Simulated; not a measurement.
# Neighbours in MnI₂, shell by shell

MnI₂, trigonal, space group P3̄m1 (No. 164), a = 4.060 Å and c = 6.926 Å. This is the relaxed structure, by PBEsol.

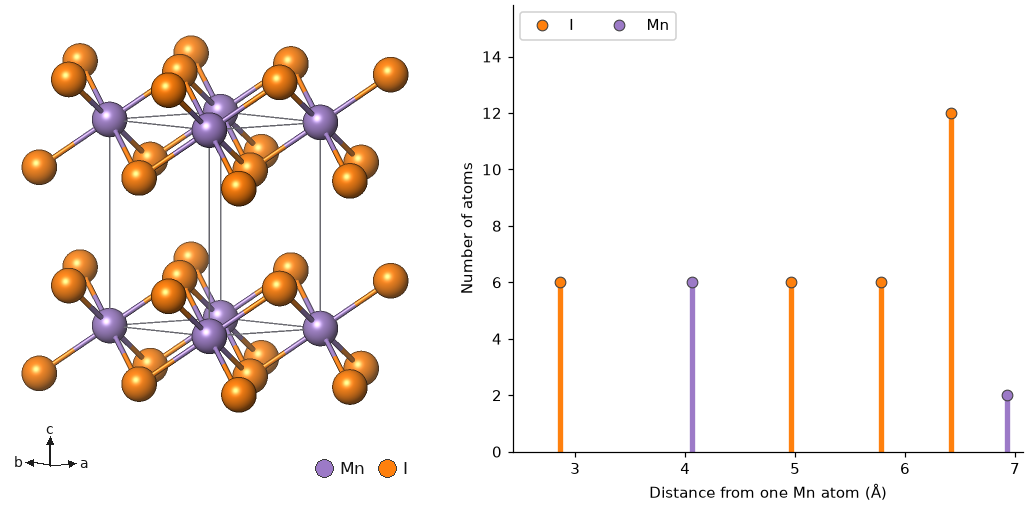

Counting outward from one Mn, the atoms come in shells: 6 I at 2.86 Å, 6 Mn at 4.06 Å, 6 I at 4.97 Å and 6 I at 5.78 Å. A pair distribution function has its peaks at these distances, each broadened by the atoms' motion. The nearest other Mn atoms lie 4.06 Å away, 1.42 times as far as the first shell.

| distance (Å) | element | atoms |
| --- | --- | --- |
| 2.860 | I | 6 |
| 4.060 | Mn | 6 |
| 4.966 | I | 6 |
| 5.784 | I | 6 |
| 6.415 | I | 12 |
| 6.926 | Mn | 2 |

Whether MnI₂ takes this structure at room conditions isn't tested here.

Measured cost: 72 s on 1 thread of Arm Neoverse V2, shared host (cell relaxation, PBEsol, spin-polarised, MnI2, 3 atoms, k-mesh 7×7×4, cutoff 420 eV).
